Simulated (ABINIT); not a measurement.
## Quasiparticle gap of RbCl (Fm-3m) in ABINIT

Wanted: ground state, empty states, screening and self-energy for RbCl (Fm-3m).

Main program and level: ABINIT 10.8.3; PBE and many-body steps on it, plane waves.

**1. The structure**

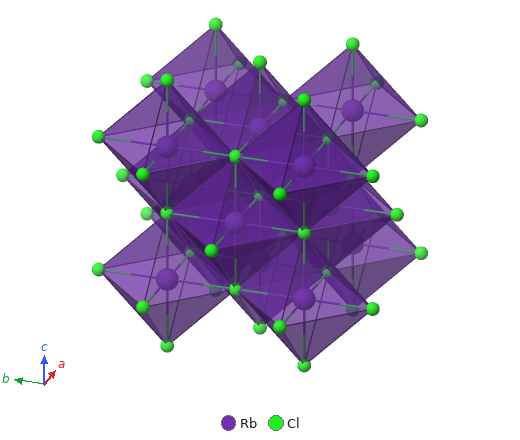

The cell as given, from a free direction (rubidium purple, chlorine green). This picture shows the conventional cell, with its axes. Some periodic images of atoms are drawn too.

The cell and positions come from the Crystallography Open Database and are kept as given unless a step says otherwise.

**2. Ground state**

This step: ABINIT 10.8.3; DFT, PBE, plane waves, norm-conserving pseudopotentials.

The ground-state density comes first.

run.abi

```
acell 3*1.0 Angstrom
rprim 
  -0.000000000000 3.289500000000 3.289500000000
  3.289500000000 -0.000000000000 3.289500000000
  3.289500000000 3.289500000000 -0.000000000000
ntypat 2
znucl 37 17
natom 2
typat 1 2
xred 
  0.000000000000 0.000000000000 0.000000000000
  0.500000000000 0.500000000000 0.500000000000
pp_dirpath "pseudos"
pseudos "Rb.upf, Cl.upf"
ecut 25
ngkpt 6 6 6
nshiftk 1
shiftk 0 0 0
kptopt 1
chksymbreak 0
nband 13
occopt 1
tolvrs 1e-10
nstep 60
prtwf 0
optforces 0
optstress 0
indata_prefix "in"
outdata_prefix "out"
tmpdata_prefix "tmp"
```

Run with:

```sh
$ OMP_NUM_THREADS=1 mpirun -n 4 abinit run.abi > log
```

Numbers of over 12 decimals in the logs are rounded to 6 here.

Log:

```text
.Version 10.8.3 of ABINIT. v10.8.2 released Aug 2026.

 Symmetries : space group Fm -3 m (#225); Bravais cF (face-center cubic)
================================================================================
 Values of the parameters that define the memory need of the present run
     intxc =       0    ionmov =       0      iscf =       7    lmnmax =       6
     lnmax =       6     mgfft =      40  mpssoang =       3    mqgrid =    3001
     natom =       2  nloc_mem =       1    nspden =       1   nspinor =       1
    nsppol =       1      nsym =      48    n1xccc =    2501    ntypat =       2
    occopt =       1   xclevel =       2
-    mband =          13        mffmem =           1         mkmem =           4
       mpw =        2882          nfft =       64000          nkpt =          16
================================================================================
  Rough estimation (10% accuracy) of disk space for files :
================================================================================

--------------------------------------------------------------------------------
------------- Echo of variables that govern the present computation ------------
--------------------------------------------------------------------------------
 -outvars: echo values of preprocessed input variables --------
            acell      1.8897261259E+00  1.8897261259E+00  1.8897261259E+00 Bohr

      chksymbreak           0
             ecut      2.50000000E+01 Hartree
-          fftalg         312

              ixc     -101130
              kpt      0.00000000E+00  0.00000000E+00  0.00000000E+00
                       1.66666667E-01  0.00000000E+00  0.00000000E+00
                       3.33333333E-01  0.00000000E+00  0.00000000E+00
                       5.00000000E-01  0.00000000E+00  0.00000000E+00
                       1.66666667E-01  1.66666667E-01  0.00000000E+00
                       3.33333333E-01  1.66666667E-01  0.00000000E+00
                       5.00000000E-01  1.66666667E-01  0.00000000E+00
                      -3.33333333E-01  1.66666667E-01  0.00000000E+00
                      -1.66666667E-01  1.66666667E-01  0.00000000E+00
   [... 5 further rows ...]
                      -3.33333333E-01  3.33333333E-01  1.66666667E-01
                      -3.33333333E-01  5.00000000E-01  1.66666667E-01
         kptrlatt        6    0    0      0    6    0      0    0    6
          kptrlen      5.27466651E+01
P           mkmem           4
            natom           2
            nband          13
            ngfft          40      40      40
             nkpt          16
            nstep          60
             nsym          48
           ntypat           2
              occ      2.000000  2.000000  2.000000  2.000000  2.000000  2.000000
                       2.000000  2.000000  0.000000  0.000000  0.000000  0.000000
                       0.000000
        optforces           0
        optstress           0
            prtwf           0
            rprim     -0.0000000000E+00  3.2895000000E+00  3.2895000000E+00
[...]
spgroup         225

           tolvrs      1.00000000E-10

             xred      0.0000000000E+00  0.0000000000E+00  0.0000000000E+00
[...]
znucl       37.00000   17.00000

================================================================================

 chkinp: Checking input parameters for consistency.

================================================================================
== DATASET  1 ==================================================================
-   mpi_nproc: 4, omp_nthreads: 1 (-1 if OMP is not activated)

--- !DatasetInfo
iteration_state: {dtset: 1, }
dimensions: {natom: 2, nkpt: 16, mband: 13, nsppol: 1, nspinor: 1, nspden: 1, mpw: 2882, }
cutoff_energies: {ecut:  25.0, pawecutdg:  -1.0, }
electrons: {nelect:   1.60000000E+01, charge:   0.00000000E+00, occopt:   1.00000000E+00, tsmear:   1.00000000E-02, }

 Real(R)+Recip(G) space primitive vectors, cartesian coordinates (Bohr,Bohr^-1):
 R(1)=  0.0000000  6.2162541  6.2162541  G(1)= -0.0804343  0.0804343  0.0804343
 R(2)=  6.2162541  0.0000000  6.2162541  G(2)=  0.0804343 -0.0804343  0.0804343
 R(3)=  6.2162541  6.2162541  0.0000000  G(3)=  0.0804343  0.0804343 -0.0804343
 Unit cell volume ucvol=  4.8041468E+02 bohr^3
 Angles (23,13,12)=  6.00000000E+01  6.00000000E+01  6.00000000E+01 degrees

 getcut: wavevector=  0.0000  0.0000  0.0000  ngfft=  40  40  40
         ecut(hartree)=     25.000   => boxcut(ratio)=   2.02153

--- Pseudopotential description ------------------------------------------------
- Rb Generated using ONCVPSP code by D. R. Hamann
- 37.00000   9.00000  171031                  znucl, zion, pspdat
12 -101130 2 -1 2308                          pspcod,pspxc,lmax,lloc,mmax
     nproj     2     2     2
  pspatm : epsatm=   34.45470878
         --- l  ekb(1:nproj) -->
[...]
pspatm: atomic psp has been read  and splines computed

- Cl Generated using ONCVPSP code by D. R. Hamann
- 17.00000   7.00000  171031                  znucl, zion, pspdat
12 -101130 2 -1 1028                          pspcod,pspxc,lmax,lloc,mmax
     nproj     2     2     2
  pspatm : epsatm=    9.12776517
         --- l  ekb(1:nproj) -->
[...]
2   -2.938609   -0.805455
 pspatm: atomic psp has been read  and splines computed

   6.97319583E+02                                ecore*ucvol(ha*bohr**3)
--------------------------------------------------------------------------------

_setup2: Arith. and geom. avg. npw (full set) are    2866.644    2866.618

================================================================================

--- !BeginCycle
iteration_state: {dtset: 1, }
solver: {iscf: 7, nstep: 60, nline: 4, wfoptalg: 0, }
tolerances: {tolvrs: 1.00E-10, }

     iter   Etot(hartree)      deltaE(h)  residm     vres2
 ETOT  1  -43.588869736832    -4.359E+01 2.489E-02 1.263E+02
 ETOT  2  -43.615856687395    -2.699E-02 2.413E-02 1.058E+01
 ETOT  3  -43.618004986418    -2.148E-03 2.450E-03 1.147E+00
 ETOT  4  -43.618079159929    -7.417E-05 7.554E-04 5.309E-02
 ETOT  5  -43.618080732834    -1.573E-06 3.492E-04 1.677E-03
 ETOT  6  -43.618080786733    -5.390E-08 4.893E-04 1.010E-05
 ETOT  7  -43.618080787481    -7.480E-10 1.893E-04 9.064E-08
 ETOT  8  -43.618080787486    -4.498E-12 2.569E-04 2.262E-09
 ETOT  9  -43.618080787487    -1.052E-12 9.161E-05 1.738E-11

 At SCF step    9       vres2   =  1.74E-11 < tolvrs=  1.00E-10 =>converged.

--- !ResultsGS
iteration_state: {dtset: 1, }
comment   : Summary of ground state results
lattice_vectors:
- [ -0.0000000,   6.2162541,   6.2162541, ]
- [  6.2162541,  -0.0000000,   6.2162541, ]
- [  6.2162541,   6.2162541,  -0.0000000, ]
lattice_lengths: [   8.79111,    8.79111,    8.79111, ]
lattice_angles: [ 60.000,  60.000,  60.000, ] # degrees, (23, 13, 12)
lattice_volume:   4.8041468E+02
convergence: {deltae: -1.052E-12, res2:  1.738E-11, residm:  9.161E-05, diffor:  0.000E+00, }
etotal    :  -4.36180808E+01
entropy   :   0.00000000E+00
fermie    :  -5.17815654E-02
cartesian_stress_tensor: null
pressure_GPa: null
xred      :
- [  0.0000E+00,   0.0000E+00,   0.0000E+00, Rb]
- [  5.0000E-01,   5.0000E-01,   5.0000E-01, Cl]
cartesian_forces: null
force_length_stats: {min: null, max: null, mean: null, }

 Integrated electronic density in atomic spheres:
 ------------------------------------------------
 Atom  Sphere_radius  Integrated_density
    1        2.00000          5.99904313
    2        2.00000          5.05345780
================================================================================

 ----iterations are completed or convergence reached----

 Mean square residual over all n,k,spin=   51.974E-08; max=  91.609E-06
 reduced coordinates (array xred) for    2 atoms
       0.000000000000      0.000000000000      0.000000000000
       0.500000000000      0.500000000000      0.500000000000
 rms dE/dt=  0.0000E+00; max dE/dt=  0.0000E+00; dE/dt below (all hartree)
    1       0.000000000000      0.000000000000      0.000000000000
    2       0.000000000000      0.000000000000      0.000000000000

 cartesian coordinates (angstrom) at end:
    1      0.000000     0.000000     0.000000
    2      3.289500     3.289500     3.289500
 length scales=  1.889726125908  1.889726125908  1.889726125908 bohr
              =  1.000000000000  1.000000000000  1.000000000000 angstroms
 prteigrs : about to open file out_EIG
 Fermi (or HOMO) energy (hartree) =  -0.05178   Average Vxc (hartree)=  -0.27552
 Eigenvalues (hartree) for nkpt=  16  k points:
 kpt#   1, nband= 13, wtk=  0.00463, kpt=  0.0000  0.0000  0.0000 (reduced coord)
  -0.93113   -0.49275   -0.34474   -0.34474   -0.34474   -0.05178   -0.05178   -0.05178
   0.13206    0.24174    0.24174    0.24174    0.27745
 prteigrs : prtvol=0 or 1, do not print more k-points.

--- !EnergyTerms
iteration_state     : {dtset: 1, }
comment             : Components of total free energy in Hartree
kinetic             :  1.28844880965920E+01
hartree             :  7.90952657297169E+00
xc                  : -1.16000809857032E+01
Ewald energy        : -2.94927782218083E+01
psp_core            :  1.45149515998135E+00
local_psp           : -2.58845536564372E+01
non_local_psp       :  1.11382224691694E+00
total_energy        : -4.36180807874866E+01
total_energy_eV     : -1.18690844361670E+03
band_energy         : -5.31176680544894E+00

== END DATASET(S) ==============================================================
================================================================================

 -outvars: echo values of variables after computation  --------
           etotal     -4.3618080787E+01
            nband          13
             nkpt          16
          spgroup         225
 [... the other variables as echoed above ...]

 Calculation completed.
```

Wall time 7.5 s (4 MPI ranks of Arm Neoverse V1, shared host); peak memory 0.29 GiB; 30 s of CPU time.

Numbers from this step:

```yaml
total_energy: -1186.9084 eV
gap: 5.003 eV
k_of_the_valence_top: 0, 0, 0
k_of_the_conduction_bottom: 0, 0, 0
least_direct_gap: 5.003 eV
```

The gap is direct, at Γ.

**3. Bands along the symmetry lines**

The cheap functional maps the bands first; the places of the edges decide which points the dearer methods must see.

run.abi

```
acell 3*1.0 Angstrom
rprim 
  -0.000000000000 3.289500000000 3.289500000000
  3.289500000000 -0.000000000000 3.289500000000
  3.289500000000 3.289500000000 -0.000000000000
ntypat 2
znucl 37 17
natom 2
typat 1 2
xred 
  0.000000000000 0.000000000000 0.000000000000
  0.500000000000 0.500000000000 0.500000000000
pp_dirpath "pseudos"
pseudos "Rb.upf, Cl.upf"
ecut 25
iscf -2
irdden 1
kptopt 0
nkpt 50
kpt 
  0.00000000 0.00000000 0.00000000
  0.06250000 0.00000000 0.06250000
  0.12500000 0.00000000 0.12500000
  0.18750000 0.00000000 0.18750000
  0.25000000 0.00000000 0.25000000
  0.31250000 0.00000000 0.31250000
  0.37500000 0.00000000 0.37500000
  0.43750000 0.00000000 0.43750000
  0.50000000 0.00000000 0.50000000
  0.51562500 0.03125000 0.51562500
  0.53125000 0.06250000 0.53125000
  0.54687500 0.09375000 0.54687500
  0.56250000 0.12500000 0.56250000
  0.57812500 0.15625000 0.57812500
  0.59375000 0.18750000 0.59375000
  0.60937500 0.21875000 0.60937500
  0.62500000 0.25000000 0.62500000
  0.37500000 0.37500000 0.75000000
  0.32812500 0.32812500 0.65625000
  0.28125000 0.28125000 0.56250000
  0.23437500 0.23437500 0.46875000
  0.18750000 0.18750000 0.37500000
  0.14062500 0.14062500 0.28125000
  0.09375000 0.09375000 0.18750000
  0.04687500 0.04687500 0.09375000
  0.00000000 0.00000000 0.00000000
  0.06250000 0.06250000 0.06250000
  0.12500000 0.12500000 0.12500000
  0.18750000 0.18750000 0.18750000
  0.25000000 0.25000000 0.25000000
  0.31250000 0.31250000 0.31250000
  0.37500000 0.37500000 0.37500000
  0.43750000 0.43750000 0.43750000
  0.50000000 0.50000000 0.50000000
  0.50000000 0.46875000 0.53125000
  0.50000000 0.43750000 0.56250000
  0.50000000 0.40625000 0.59375000
  0.50000000 0.37500000 0.62500000
  0.50000000 0.34375000 0.65625000
  0.50000000 0.31250000 0.68750000
  0.50000000 0.28125000 0.71875000
  0.50000000 0.25000000 0.75000000
  0.50000000 0.21875000 0.71875000
  0.50000000 0.18750000 0.68750000
  0.50000000 0.15625000 0.65625000
  0.50000000 0.12500000 0.62500000
  0.50000000 0.09375000 0.59375000
  0.50000000 0.06250000 0.56250000
  0.50000000 0.03125000 0.53125000
  0.50000000 0.00000000 0.50000000
istwfk *1
nband 15
nbdbuf 2
tolwfr 1e-08
nstep 40
prtwf 0
prtvol 0
indata_prefix "in"
outdata_prefix "out"
tmpdata_prefix "tmp"
```

Log:

```text
.Version 10.8.3 of ABINIT. v10.8.2 released Aug 2026.

 Symmetries : space group Fm -3 m (#225); Bravais cF (face-center cubic)
[... echo of the input left out ...]
== DATASET  1 ==================================================================
-   mpi_nproc: 4, omp_nthreads: 1 (-1 if OMP is not activated)

--- !DatasetInfo
iteration_state: {dtset: 1, }
dimensions: {natom: 2, nkpt: 50, mband: 15, nsppol: 1, nspinor: 1, nspden: 1, mpw: 2886, }
cutoff_energies: {ecut:  25.0, pawecutdg:  -1.0, }
electrons: {nelect:   1.60000000E+01, charge:   0.00000000E+00, occopt:   1.00000000E+00, tsmear:   1.00000000E-02, }

 Real(R)+Recip(G) space primitive vectors, cartesian coordinates (Bohr,Bohr^-1):
 R(1)=  0.0000000  6.2162541  6.2162541  G(1)= -0.0804343  0.0804343  0.0804343
 R(2)=  6.2162541  0.0000000  6.2162541  G(2)=  0.0804343 -0.0804343  0.0804343
 R(3)=  6.2162541  6.2162541  0.0000000  G(3)=  0.0804343  0.0804343 -0.0804343
 Unit cell volume ucvol=  4.8041468E+02 bohr^3
 Angles (23,13,12)=  6.00000000E+01  6.00000000E+01  6.00000000E+01 degrees

 getcut: wavevector=  0.0000  0.0000  0.0000  ngfft=  40  40  40
         ecut(hartree)=     25.000   => boxcut(ratio)=   2.02153

--- Pseudopotential description ------------------------------------------------
- Rb Generated using ONCVPSP code by D. R. Hamann
- 37.00000   9.00000  171031                  znucl, zion, pspdat
12 -101130 2 -1 2308                          pspcod,pspxc,lmax,lloc,mmax
     nproj     2     2     2
  pspatm : epsatm=   34.45470878
         --- l  ekb(1:nproj) -->
             0    8.246201   -0.469081
             1    3.243116   -0.369397
             2   -1.026759    0.985281
 pspatm: atomic psp has been read  and splines computed

- Cl Generated using ONCVPSP code by D. R. Hamann
- 17.00000   7.00000  171031                  znucl, zion, pspdat
12 -101130 2 -1 1028                          pspcod,pspxc,lmax,lloc,mmax
     nproj     2     2     2
  pspatm : epsatm=    9.12776517
         --- l  ekb(1:nproj) -->
[...]
pspatm: atomic psp has been read  and splines computed

--------------------------------------------------------------------------------

================================================================================
 prteigrs : about to open file out_EIG
 Non-SCF case, kpt    1 (  0.00000  0.00000  0.00000), residuals and eigenvalues=
  3.33E-09  7.47E-09  4.20E-09  5.27E-09  4.85E-09  2.84E-09  6.23E-09  4.31E-09
  8.71E-09  4.83E-09  6.22E-09  7.14E-09  3.81E-09  6.20E-09  7.98E-09
 -9.3113E-01 -4.9275E-01 -3.4474E-01 -3.4474E-01 -3.4474E-01 -5.1782E-02
 -5.1782E-02 -5.1782E-02  1.3206E-01  2.4174E-01  2.4174E-01  2.4174E-01
[...]
Non-SCF case, kpt    2 (  0.06250  0.00000  0.06250), residuals and eigenvalues=
  4.18E-09  3.21E-09  2.62E-09  5.89E-09  3.66E-09  4.03E-09  3.50E-09  9.55E-09
[...]
5.19E-09  7.05E-09  4.12E-09  8.74E-09  2.92E-09  6.25E-09  4.09E-09  9.70E-09
  7.43E-09  3.14E-09  3.73E-09  4.62E-09  4.57E-09  3.53E-09  3.84E-08
[...]
Non-SCF case, kpt   49 (  0.50000  0.03125  0.53125), residuals and eigenvalues=
[...]
Non-SCF case, kpt   50 (  0.50000  0.00000  0.50000), residuals and eigenvalues=
[...]
-9.3038E-01 -4.9099E-01 -3.5421E-01 -3.4846E-01 -3.4846E-01 -6.3521E-02
 -5.5502E-02 -5.5502E-02  1.7630E-01  2.4468E-01  3.0532E-01  3.1736E-01
[...]
--- !ResultsGS
iteration_state: {dtset: 1, }
comment   : Summary of ground state results
lattice_vectors:
- [ -0.0000000,   6.2162541,   6.2162541, ]
- [  6.2162541,  -0.0000000,   6.2162541, ]
- [  6.2162541,   6.2162541,  -0.0000000, ]
lattice_lengths: [   8.79111,    8.79111,    8.79111, ]
lattice_angles: [ 60.000,  60.000,  60.000, ] # degrees, (23, 13, 12)
lattice_volume:   4.8041468E+02
convergence: {deltae:  0.000E+00, res2:  0.000E+00, residm:  1.000E-08, diffor:  0.000E+00, }
etotal    :  -4.36180808E+01
entropy   :   0.00000000E+00
fermie    :  -5.17815654E-02
cartesian_stress_tensor: null
pressure_GPa: null
xred      :
- [  0.0000E+00,   0.0000E+00,   0.0000E+00, Rb]
- [  5.0000E-01,   5.0000E-01,   5.0000E-01, Cl]
cartesian_forces: null
force_length_stats: {min: null, max: null, mean: null, }

 Integrated electronic density in atomic spheres:
 ------------------------------------------------
 Atom  Sphere_radius  Integrated_density
[...]
================================================================================

 ----iterations are completed or convergence reached----

 Mean square residual over all n,k,spin=   60.239E-10; max=  99.995E-10
 reduced coordinates (array xred) for    2 atoms
       0.000000000000      0.000000000000      0.000000000000
       0.500000000000      0.500000000000      0.500000000000

 cartesian coordinates (angstrom) at end:
    1      0.000000     0.000000     0.000000
    2      3.289500     3.289500     3.289500
 length scales=  1.889726125908  1.889726125908  1.889726125908 bohr
              =  1.000000000000  1.000000000000  1.000000000000 angstroms
 prteigrs : about to open file out_EIG
 Eigenvalues (hartree) for nkpt=  50  k points:
 kpt#   1, nband= 15, wtk=  1.00000, kpt=  0.0000  0.0000  0.0000 (reduced coord)
[...]
kpt#   2, nband= 15, wtk=  1.00000, kpt=  0.0625  0.0000  0.0625 (reduced coord)
[...]
kpt#   3, nband= 15, wtk=  1.00000, kpt=  0.1250  0.0000  0.1250 (reduced coord)
[...]
kpt#  49, nband= 15, wtk=  1.00000, kpt=  0.5000  0.0313  0.5313 (reduced coord)
  -0.93038   -0.49104   -0.35415   -0.34851   -0.34830   -0.06348   -0.05600   -0.05562
   0.17725    0.24593    0.30330    0.31831    0.32865    0.37921    0.38018
 kpt#  50, nband= 15, wtk=  1.00000, kpt=  0.5000  0.0000  0.5000 (reduced coord)
  -0.93038   -0.49099   -0.35421   -0.34846   -0.34846   -0.06352   -0.05550   -0.05550
   0.17630    0.24468    0.30532    0.31736    0.32950    0.37914    0.37914

== END DATASET(S) ==============================================================
================================================================================

 -outvars: echo values of variables after computation  --------
            nband          15
             nkpt          50
          spgroup         225
 [... the other variables as echoed above ...]

 Calculation completed.
```

The job ended after 13 s (4 MPI ranks; peak memory 0.27 GiB).

This step gave:

```yaml
gap: 5.003 eV
k_of_the_valence_top: 0, 0, 0
k_of_the_conduction_bottom: 0, 0, 0
least_direct_gap: 5.003 eV
```

The gap is 5.003 eV, as in the run before at this level.

Electronic bands along the path, in eV, zero at the top of the highest filled band; v1 is the highest filled band, c1 the lowest empty one:

```csv
point,v4,v3,v2,v1,c1,c2,c3,c4
Γ,-7.97,0.00,0.00,0.00,5.00,7.99,7.99,7.99
X,-8.07,-0.32,-0.10,-0.10,6.21,8.07,9.72,10.04
U,-8.03,-0.40,-0.28,-0.22,6.95,8.71,9.06,9.75
jump to K,-8.03,-0.40,-0.28,-0.22,6.95,8.71,9.06,9.75
Γ,-7.97,0.00,0.00,0.00,5.00,7.99,7.99,7.99
L,-7.95,-0.86,-0.34,-0.34,7.75,7.98,10.16,10.16
W,-7.96,-0.44,-0.24,-0.24,7.67,7.67,9.34,9.37
X,-8.07,-0.32,-0.10,-0.10,6.21,8.07,9.72,10.04
```

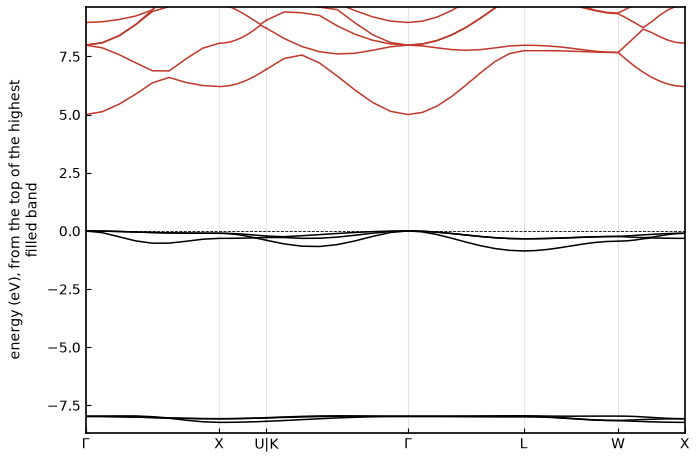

Electronic bands along the path; lines of filled and empty bands in two colours.

(Part 1 of 2 ends here.)

[Paths, hosts, dates, memory and timing lines, banners, echoed tables and standing remarks are left out of the program output.]

[Logs are printed without paths, hosts, clocks, repeated set-up lines and the standing remarks that a program may print on its own settings, such as how far it seeks lower states.]

[Runs of the session that timed out or met a known fault of the program may be left out.]

[Hosts, paths, dates, database ids (printed as entryN), source tags and the programs' standing remarks are cut or masked in the printed files.]

[G0W0 gaps are taken among the corrected bands and points alone; a level outside them can change the order at an edge.]

[Where the unnamed code stands beside ABINIT at settings called matched, ABINIT's density can come from a denser mesh and the files from another edition; pairs whose starting gaps differed by over 0.03 eV were left out, so agreement reads better than it is.]
